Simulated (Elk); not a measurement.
## MoPd: 7 runs along one coordinate

System: MoPd (P-6m2, 2 atoms in the cell).
Method: Kohn-Sham DFT of a periodic cell, LDA, APW+lo converged, no spin polarisation (Elk 11.2.3 (patched build)).

The 7 runs differ only in the geometry, by an even scaling of the cell at fixed fractional positions. The structure derives from a Materials Project entry.

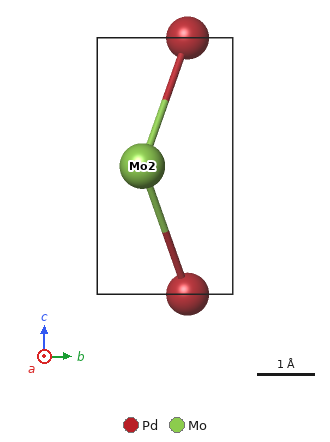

Figure 1. The structure of run 4 (ball-and-stick view of the cell of the calculation, along the a axis; atoms are numbered from 1 in the order of the input). An atom can appear more than once, as a periodic image.

### Input of run 4
```
tasks
  0

xctype
  3

rgkmax
  10.0

gmaxvr
  20.0

lmaxapw
  10

lmaxo
  10

nrmtscf
  1.5

nxlo
  2

lorbcnd
  .true.

nempty
  8

epspot
  1e-06

epsengy
  1e-05

maxscl
  120

stype
  3

swidth
  0.001837466

tforce
  .true.

sppath
  './'

avec
  5.27969840544 0.00000000000 0.00000000000
  -2.63984920272 4.57235294349 0.00000000000
  0.00000000000 0.00000000000 8.62919057343

atoms
  2
  'Pd.in'
  1
  0.3333333333 0.6666666667 0.0000000000   0.000 0.000 0.000
  'Mo.in'
  1
  0.6666666667 0.3333333333 0.5000000000   0.000 0.000 0.000

ngridk
  11 11 6
```

Command:
```bash
OMP_NUM_THREADS=2 elk
```

Run 2 differs from it as follows:
```diff
-  5.27969840544 0.00000000000 0.00000000000
-  -2.63984920272 4.57235294349 0.00000000000
-  0.00000000000 0.00000000000 8.62919057343
+  5.20834238250 0.00000000000 0.00000000000
+  -2.60417119125 4.51055681485 0.00000000000
+  0.00000000000 0.00000000000 8.51256559351
```

### Results, with one run withheld

```tsv
run	volume per atom (Å³)	free energy per atom, from the lowest run given (meV)
1	14.508	0.00
2	14.817	?
3	15.126	25.18
4	15.434	51.05
5	15.743	84.37
6	16.052	124.31
7	16.361	170.03
```

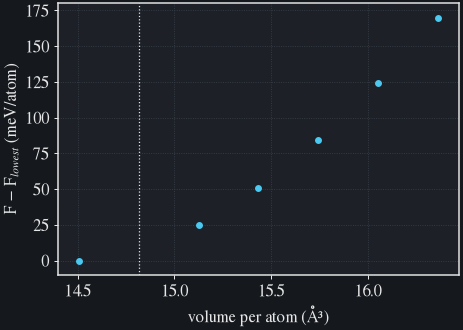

Figure 2. Free energy per atom of the runs given; the dotted line marks run 2.

Fit the runs given and predict run 2.

A cubic polynomial in V^(−2/3) (the Birch–Murnaghan form), fitted to the 6 runs given, misses them by at most 0.03 meV per atom. With x = V^(−2/3) − 0.16074 Å⁻², it reads F = 59.308 − 14885 x + 9.0752e+05 x² + 2.7387e+06 x³ (meV per atom). At run 2 it gives 7.77 meV per atom, and the run itself gives 7.81. The fit has no minimum inside this range.

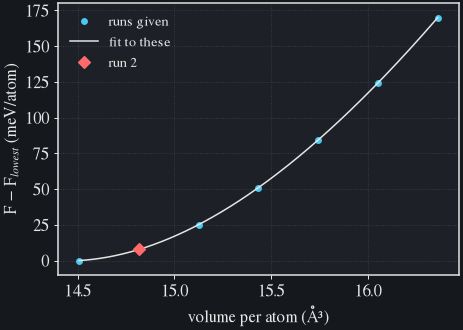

Figure 3. The fit and the withheld run.

### End of the output (run 2)
```
[...]



Charges :
 core                        :    56.00000000
 valence                     :    32.00000000
 interstitial                :    2.870945461
 muffin-tins (core leakage)
  species : 1 (Pd)
   atom 1                    :    44.93520032     ( -0.2328260642E-05)
  species : 2 (Mo)
   atom 1                    :    40.19385422     ( -0.2532055206E-06)
 total in muffin-tins        :    85.12905454
 total calculated charge     :    88.00000057
 total charge                :    88.00000000
 error                       :   0.5714354074E-06

┌──────────────────────────────┐
│ Self-consistent loop stopped │
└──────────────────────────────┘

Wrote STATE.OUT

Forces :
 species :    1 (Pd)
  atom :    1
   Hellmann-Feynman          :    -0.00000000    0.00000000    0.00000000
   IBS                       :     0.00000000   -0.00000000    0.00000000
   total force               :    -0.00000000   -0.00000000    0.00000000
   total magnitude           :     0.00000000
 species :    2 (Mo)
  atom :    1
   Hellmann-Feynman          :     0.00000000    0.00000000    0.00000000
   IBS                       :    -0.00000000   -0.00000000    0.00000000
   total force               :     0.00000000    0.00000000    0.00000000
   total magnitude           :     0.00000000
```

Time and hardware: 7 timed runs behind this (LDA equation of state; inputs of 2 atoms) needed 4 to 4.5 min of wall time each (median 4.2 min), on 2 threads of Arm Neoverse V1. The hosts were shared, so the times are rough.
